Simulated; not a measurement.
# Counting the atoms in a cell of Ti₃Hg

Ti₃Hg (space group Pm3̄n, No. 223), a = 5.169 Å. This is the relaxed structure, by r²SCAN.

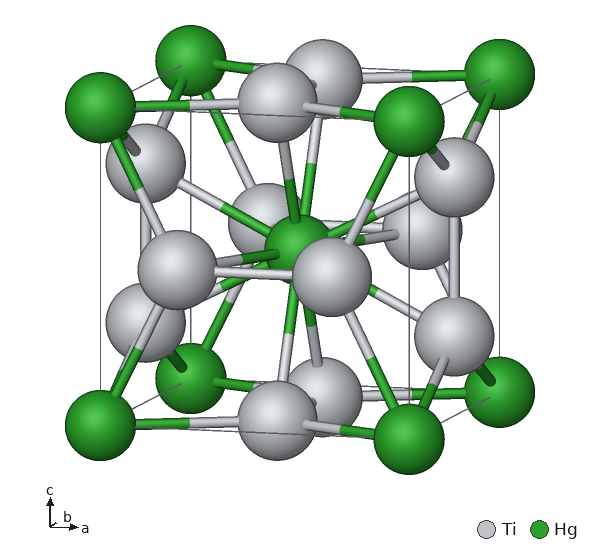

The picture shows more atoms than one cell owns: a corner is shared by eight cells, an edge by four and a face by two. That gives:

| element | place | drawn | share of each | atoms |
| --- | --- | --- | --- | --- |
| Ti | on a face | 12 | 1/2 | 6 |
| Hg | at a corner | 8 | 1/8 | 1 |
| Hg | inside | 1 | 1 | 1 |

So the cell holds 6 Ti and 2 Hg, which is two formula units of Ti₃Hg.

Its volume is 138.07 Å³ and the atoms in it weigh 688.39 u, so the density is 688.39 × 1.6605 / 138.07 = 8.28 g/cm³.

The structure is taken as given: this run doesn't tell whether it is the form that the compound takes at room conditions.

Measured cost: 46 s on 4 threads of Arm Neoverse V1, shared host (cell relaxation, r2SCAN, Ti3Hg, 8 atoms, k-mesh 8×8×8, cutoff 500 eV).
